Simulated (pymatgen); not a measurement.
# Site occupancy in a powder pattern: Rh for Os in DyOs₂

DyOs₂ in the hexagonal space group P6₃/mmc; a = 5.268 Å and c = 8.921 Å (computed by DFT). Kinematic patterns for neutrons of 1.494 Å, with 50 % of the Os atoms replaced at random by Rh. Each pattern is scaled to its strongest line.

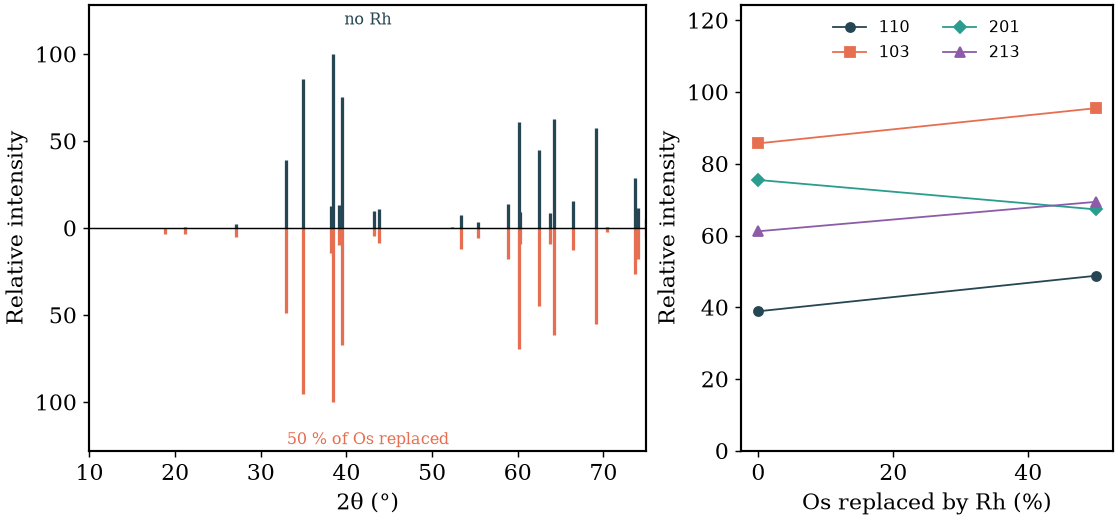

(110) at 32.95° changes most, from 39 % of the strongest line to 49 %. The cell was kept fixed, so the lines stay where they are; in a real solid solution the lattice constants would change too and shift them. The run says nothing on whether this crystal structure is the stable one.

Measured cost of the runs behind these results (pymatgen, neutron powder pattern, DyOs2): 2 runs, 1.3 s each, on 1 thread of Arm Neoverse V2, shared host.
